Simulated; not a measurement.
# BP (F-43m): B_i (6-fold void), q = 0, part 2 of 2

Wanted: the geometry of B_i (6-fold void) at charge 0 in BP (F-43m), and the states that it brings. We take a cell of 54 host atoms with 1 B put in.

Plane-wave PAW DFT, r2SCAN; relaxation and single points of a defect supercell.

So far: Set-up; Relaxation, r2SCAN.

## Step 2: Relaxation, r2SCAN (continued)

Level of this step: plane-wave PAW DFT, r2SCAN; relaxation of all atoms of a defect supercell; PAW set soft_1.

Step by step:

| step | energy less that of the first step (eV) | largest force component (eV/Å) |
| --- | --- | --- |
| 1 | 0.0000 | 2.5610 |
| 2 | -1.4398 | 1.4256 |
| 3 | -1.7079 | 0.5718 |
| 4 | -1.7504 | 0.3875 |
| 5 | -1.7967 | 0.1787 |
| 6 | -1.8016 | 0.0255 |
| 7 | -1.8018 | 0.0145 |

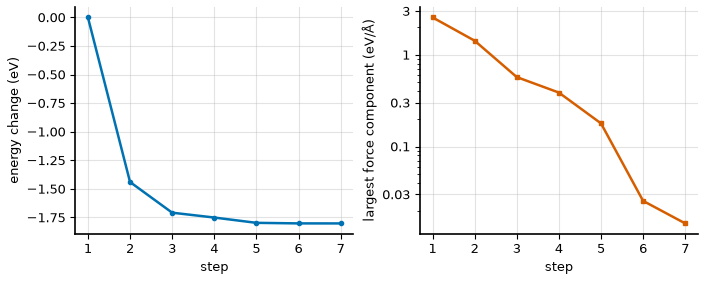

Energy and largest force along the relaxation.

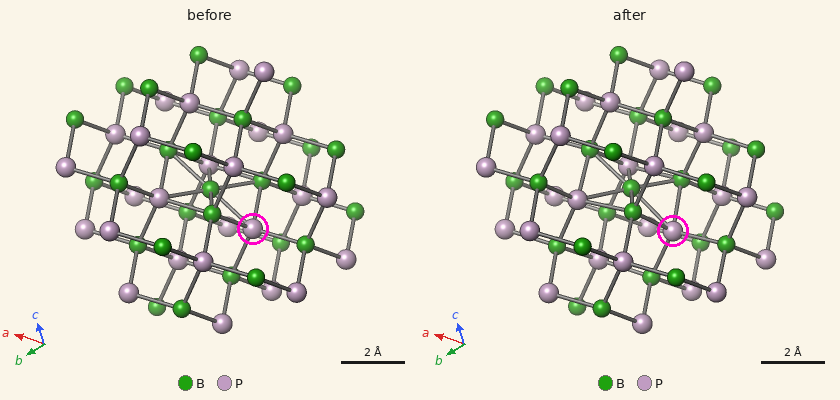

Before and after: the atoms that start within 5 Å of the centre. P20, which moves most, is ringed if it is among them.

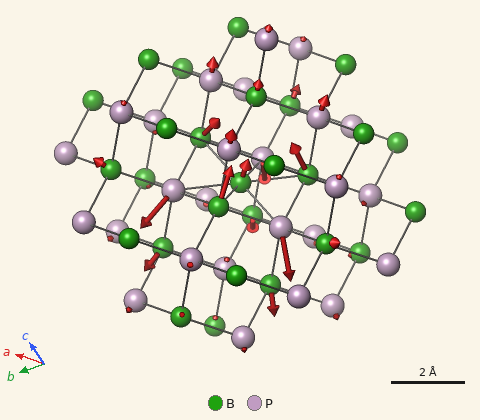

Displacements in the relaxation from the typed sites near the centre, exaggerated, the mean shift taken out; the longest in the cell stands for 0.09 Å.

The atoms that moved most (Å, from the sites as typed, ahead of the random displacement, the mean shift of all atoms taken out):

| atom | dx | dy | dz | length |
| --- | --- | --- | --- | --- |
| P20 | -0.027 | -0.081 | 0.027 | 0.090 |
| P50 | -0.080 | -0.026 | 0.027 | 0.088 |
| P38 | -0.028 | -0.027 | 0.078 | 0.087 |
| B39 | 0.049 | 0.050 | -0.006 | 0.070 |
| B45 | 0.007 | 0.047 | -0.047 | 0.067 |
| B3 | 0.046 | 0.007 | -0.047 | 0.066 |
| B43 | -0.017 | -0.042 | 0.017 | 0.048 |
| B7 | -0.016 | -0.016 | 0.042 | 0.048 |

The largest force component ends at 0.0145 eV/Å, within the tolerance of 0.02 eV/Å. The energy fell by 1.80 eV, counted from the randomly displaced start.

Neighbours of B55 at the end:

| atom | distance (Å) |
| --- | --- |
| B39 | 1.845 |
| B45 | 1.851 |
| B3 | 1.855 |
| P20 | 1.944 |
| P50 | 1.947 |
| P38 | 1.950 |
| B41 | 2.929 |
| P22 | 2.943 |
| P34 | 2.943 |
| P52 | 2.945 |
| P42 | 2.981 |

## Step 3: Levels and charges at this geometry

This run also reports how far each state near the gap is spread, and the spin density at the nuclei.

Contents of q0_M1.point/input.yaml:

```yaml
crystal:
  checkpoint: "../q0_M1.relax.run"
  host: checkpoint
basis:
  ecutwfc: 500
  xc_grid: 2
hamiltonian:
  xc: r2scan
  pseudopotentials: { kind: paw, paw: { folder: soft_1 } }
kpoints:
  mp_grid: { grid: [2, 2, 2], shift: [0.5, 0.5, 0.5] }
magnetization:
  spin_polarized: true
  initial_magnetization: 1
  spin_locking: { lock_magnetization: hard }
scf:
  occupations: { method: fixed }
  max_iter: 80
output:
  forces: true
  eigenvalues: true
  charged_corrections:
    epsilon: 9.31
    static_epsilon: 9.42
    defect_position: [0.791667, 0.125, 0.291667]
  eigenstates: { localisation: true }
  populations: true
  efg: {}
checkpoint:
  read: "../q0_M1.relax.run"
  write: "../q0_M1.point.run"
  compress: false
  write_wavefunctions: false
  write_every: 100000
```

Run with:

```
> dft run input.yaml --threads 4 --pin off --max-ram 7536MiB --backend cpu --events-out ev --progress --plain --runs-dir out
```

Numbers of over 12 decimals in the logs are rounded to 6 here.

The log of the run:

```text
[...]
crystal.checkpoint: the structure is that of <dir>, a `relax` run, at its step 7: its result, under r2scan at a charge of 0 e; 55 atoms read, 0 with a starting moment; crystal.structure_sha256 for this input is
[...]
Crystal: 55 atoms, lattice volume = 630.129 Å³
Basis set: ecut = 500 eV, 16049 PW (Γ), exchange–correlation on 144×144×144 points (8 copies of the dense FFT grid, shifted against one another)
Bands: 165, of which v1, the nominal top of the filled ones, is band 110 counted from 1 (109 counted from 0)
Symmetry: 1 space group operations
[...]
k-points: 4 of 8 (time reversal used)
[...]
Stability of the state it starts from, as read at its close in the collinear treatment: not read, because the mixer in use, unlike msr1, does not test its closes by its own steps (another_mixer); its run was given moments
Starting moments: Σ|m| = 1 μB on 55 of 55 sites; this step starts from the density that it was given
[...]
SCF iter   1: F=—  HF=-24900.387381 eV  |F-HF|=—  |Δ(HF+E_count)|=         —  Δρ=2.88e-7 (↑2.87e-7 ↓2.88e-7)  dr2=1.75e-9  dr2_τ=8.28e-12  dr2_m=1.16e-11  M=1.000 μB ∫|m|=1.122 μB  β_m=1.20  ethr=2.53e-12  ⟨swp⟩=3.5  Hψ=3098  notcnv=0
[...]
SCF iter   2: F=-24900.387381 eV  HF=-24900.387381 eV  |F-HF|=4.98e-10  |Δ(HF+E_count)|=  2.95e-10  Δρ=2.20e-7 (↑2.18e-7 ↓2.20e-7)  dr2=1.02e-9  dr2_τ=4.65e-12  dr2_m=1.47e-12  M=1.000 μB ∫|m|=1.122 μB  ethr=1.00e-12  ⟨swp⟩=2.0  Hψ=2228  notcnv=0
SCF 1 converged in 2 iterations: F = -24900.387381 eV  dr2 = 1.02e-9
[...]
this state was not tested for a lower state beside it, because the mixer in use, unlike msr1, does not test its closes by its own steps (another_mixer; see scf.mixing.algorithm and scf.lower_state_search)
SCF converged after 2 iterations
Magnetization: 1.0000 μB (110.0000 up, 109.0000 down)
Absolute magnetization: 1.1243 μB (∫|ρ↑−ρ↓|, with the PAW one-centre terms)
[...]
Per-site moments (μB) at R_I (Å): [(0.00342342, 0.796452), (0.00353228, 0.807802), (0.00592354, 0.765275), [... 52 left out ...]
Free energy (F): -24900.387381 eV
[...]
Internal energy: -24900.387381 eV  (E = F + TS)
E sigma→0 (E₀):  -24900.387381 eV
Fermi energy:    10.708068 (↑ 10.875730, ↓ 10.258815) eV
[...]
--- Forces (eV/Å), atoms counted from 1 ---
  atom   1  B     -0.00001850    -0.00223637     0.00812911
  atom   2  P     -0.00541461     0.00319604    -0.00799995
  atom   3  B     -0.00183015     0.00540151     0.00449080
  [... 16 atoms left out ...]
  atom  20  P     -0.00446418     0.00879645    -0.00477544
  [... 17 atoms left out ...]
  atom  38  P     -0.00717873    -0.00427442    -0.00249035
  atom  39  B      0.00387706    -0.00080092     0.01176940
  [... 1 atom left out ...]
  atom  41  B     -0.00052289    -0.00109976     0.00666808
  atom  42  P      0.00131597     0.00348004    -0.01072729
  [... 2 atoms left out ...]
  atom  45  B      0.00952522    -0.00696063     0.00454726
  [... 4 atoms left out ...]
  atom  50  P      0.00898291    -0.00168001    -0.00533256
  [... 1 atom left out ...]
  atom  52  P     -0.00096243     0.00125774    -0.00641191
  [... 2 atoms left out ...]
  atom  55  B     -0.01449759    -0.00386341    -0.01282396
  max |Σ_I F_I| component: 2.04e-3 eV/Å
--- PAW observables at the nuclei: V_zz in 10²¹ V/m², potentials from the cell's mean, atoms counted from 1 ---
  [... 4 lines on atoms farther from the defect left out ...]
  atom   3  B  V_zz =    -0.555592   η = 0.4333   by run symmetry: allowed
            electrostatic potential = -325.368434 V   contact ρ = 485.097231 e/Å³   contact ρ_s (e/Å³): all electrons +0.119922, valence +0.109081
  [... 32 lines on atoms farther from the defect left out ...]
  atom  20  P  V_zz =    -4.614636   η = 0.0559   by run symmetry: allowed
[...]
atom  38  P  V_zz =    -4.453579   η = 0.0210   by run symmetry: allowed
[...]
atom  39  B  V_zz =    -0.526934   η = 0.3647   by run symmetry: allowed
[...]
atom  41  B  V_zz =    -0.089582   η = 0.5309   by run symmetry: allowed
[...]
atom  42  P  V_zz =    -0.291703   η = 0.7246   by run symmetry: allowed
[...]
atom  45  B  V_zz =    -0.558772   η = 0.4718   by run symmetry: allowed
[...]
atom  50  P  V_zz =    -4.582770   η = 0.0455   by run symmetry: allowed
[...]
atom  52  P  V_zz =    +0.344976   η = 0.5392   by run symmetry: allowed
[...]
atom  55  B  V_zz =    -2.939137   η = 0.0067   by run symmetry: allowed
[...]
--- Band table (eV; the first three rows and the last of 8) ---
[...]
[... further k-points left out ...]
--- Löwdin populations: 55 sites ---
  site symbol       q [e]    m [muB]
     0      B      3.6578     0.0076
     1      P      4.2919     0.0066
     2      B      3.5147     0.0128
  [... 16 atoms left out ...]
    19      P      4.1438     0.0410
  [... 17 atoms left out ...]
    37      P      4.1472     0.0455
    38      B      3.5143     0.0229
  [... 1 atom left out ...]
    40      B      3.6504     0.0062
    41      P      4.2867     0.0092
  [... 2 atoms left out ...]
    44      B      3.5136     0.0127
  [... 4 atoms left out ...]
    49      P      4.1445     0.0410
  [... 1 atom left out ...]
    51      P      4.2861     0.0078
  [... 2 atoms left out ...]
    54      B      3.4892     0.3015
  spilling = 0.009209 (of n_electrons = 219.000000)
```

The job ended after 65 s (4 threads of Intel Xeon Platinum 8259CL at 2.50GHz (Skylake/Cascade Lake), shared host; peak memory 3 GiB).

From eigenstates.tsv, first k-point; energies on the run's zero. The participation number counts the atoms that a state is spread over, of 55; bands count from 0.

| spin | band | energy (eV) | occupation | participation | largest share on | share |
| --- | --- | --- | --- | --- | --- | --- |
| down | 103 | 8.085 | 1.00 | 53.5 | B11 | 0.03 |
| down | 104 | 8.111 | 1.00 | 52.0 | B35 | 0.03 |
| down | 105 | 8.304 | 1.00 | 53.8 | B41 | 0.02 |
| down | 106 | 9.012 | 1.00 | 53.6 | B35 | 0.03 |
| down | 107 | 9.093 | 1.00 | 53.7 | B31 | 0.02 |
| down | 108 | 9.608 | 1.00 | 9.6 | B55 | 0.30 |
| down | 109 | 10.540 | 0.00 | 22.6 | B55 | 0.13 |
| down | 110 | 10.986 | 0.00 | 47.1 | P38 | 0.06 |
| down | 111 | 10.999 | 0.00 | 42.5 | P50 | 0.06 |
| down | 112 | 11.334 | 0.00 | 52.3 | B33 | 0.03 |
| down | 113 | 11.451 | 0.00 | 49.8 | P50 | 0.03 |
| up | 104 | 8.090 | 1.00 | 51.8 | B25 | 0.03 |
| up | 105 | 8.284 | 1.00 | 53.6 | B41 | 0.02 |
| up | 106 | 8.961 | 1.00 | 47.9 | B55 | 0.06 |
| up | 107 | 9.076 | 1.00 | 53.5 | B31 | 0.02 |
| up | 108 | 9.305 | 1.00 | 10.7 | B55 | 0.28 |
| up | 109 | 10.240 | 1.00 | 19.4 | B55 | 0.15 |
| up | 110 | 10.925 | 0.00 | 39.0 | P20 | 0.06 |
| up | 111 | 10.947 | 0.00 | 45.7 | P38 | 0.06 |
| up | 112 | 11.303 | 0.00 | 52.3 | B33 | 0.03 |
| up | 113 | 11.427 | 0.00 | 49.6 | P26 | 0.03 |
| up | 114 | 11.526 | 0.00 | 50.2 | P12 | 0.03 |

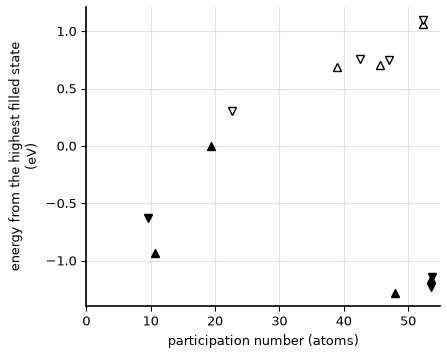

States next to the filling edge at the first k-point: energy against spread. Filled marks are occupied, open marks empty; triangles up and down are the spins.

Valence electrons by atom (Löwdin), nearest atoms first, with the excess over far atoms of the same element, which can also hold differences between inequivalent host sites (the log counts sites from 0):

| atom | distance from the centre (Å) | electrons | excess |
| --- | --- | --- | --- |
| B55 | 0.04 | 3.489 | -0.148 |
| B3 | 1.86 | 3.515 | -0.123 |
| B39 | 1.86 | 3.514 | -0.123 |
| B45 | 1.86 | 3.514 | -0.124 |
| P38 | 1.93 | 4.147 | -0.145 |
| P50 | 1.94 | 4.144 | -0.148 |
| P20 | 1.94 | 4.144 | -0.148 |
| P42 | 2.94 | 4.287 | -0.006 |

The largest moments in the atoms' spheres: B55 0.15, P38 0.03, B9 0.02, P50 0.02, P20 0.02, P14 0.02 μB.

Contact couplings A = (2/3) μ0 ge μB gN μN ρs / (2S h), for each element's most abundant magnetic isotope:

| atom | isotope | distance from the centre (Å) | contact spin density (e/Å³) | A (MHz) |
| --- | --- | --- | --- | --- |
| B55 | 11B | 0.04 | 2.93 | 623.6 |
| P38 | 31P | 1.93 | 1.30 | 350.1 |
| P20 | 31P | 1.94 | 1.16 | 312.3 |
| P50 | 31P | 1.94 | 1.16 | 312.2 |
| P14 | 31P | 3.71 | 0.839 | 225.2 |
| P26 | 31P | 3.72 | 0.828 | 222.2 |
| P32 | 31P | 3.72 | 0.729 | 195.6 |
| P40 | 31P | 4.36 | 0.208 | 55.8 |
| B39 | 11B | 1.86 | 0.202 | 43.0 |
| P46 | 31P | 4.36 | 0.155 | 41.5 |

From the caveats of place-levels on the r2SCAN run of this state at a 2×2×2 shifted mesh, each cut to its opening words:

- charge 0 (1 μB): its alignment with the host at atomic sites is doubtful: the mean over the far sites moves by -0.0514 eV from their farther parts to their nearer, more than [...]
- charge 0 (1 μB): flagged: stability check not made

## Step 4: Results

- charge: 0
- total moment: 1.00 μB, locked in the input
- energy gained in the first finished relaxation of this state as set up: 1.80 eV, from the start as set up
- largest displacement from the places given at the start: 0.09 Å
- neighbours of B55: B 1.85, B 1.85, B 1.86, P 1.94, P 1.95, P 1.95 Å
- states at the filling edge: highest filled above lowest empty

At charge 0 the cell relaxes by 1.80 eV from its start (a figure that depends in part on that start) in its first finished relaxation; after the last one (r2SCAN) atoms stand up to 0.09 Å from the places given at the start. place-levels (r2SCAN) holds charge 0 at 1 μB, and puts (+1/0) at 1.01 eV above the valence top, with a gap of 1.41 eV. The energy fell by 1.802 eV from the randomly displaced start; against the sites as typed, P20 ends farthest off, by 0.09 Å, once the mean shift is taken out. Under r2SCAN at a 2×2×2 shifted mesh, the highest filled level lies above the lowest empty one, over k-points or spin channels, which fixed occupations don't describe. What this leaves open: r2SCAN makes the gap too small and tends to spread out bound carriers.

[Logs are printed without paths, hosts, clocks, repeated set-up lines and the standing remarks that a program may print on its own settings, such as how far it seeks lower states.]

[Hosts, paths, dates, database ids (printed as entryN), source tags and the programs' standing remarks are cut or masked in the printed files.]

[A defect's name tells the site on which it was built; relaxed atoms can leave that site.]

[For some hosts the program warned that the k-mesh of the response run may be too coarse for force constants and the static dielectric constant; such warnings are not shown here.]
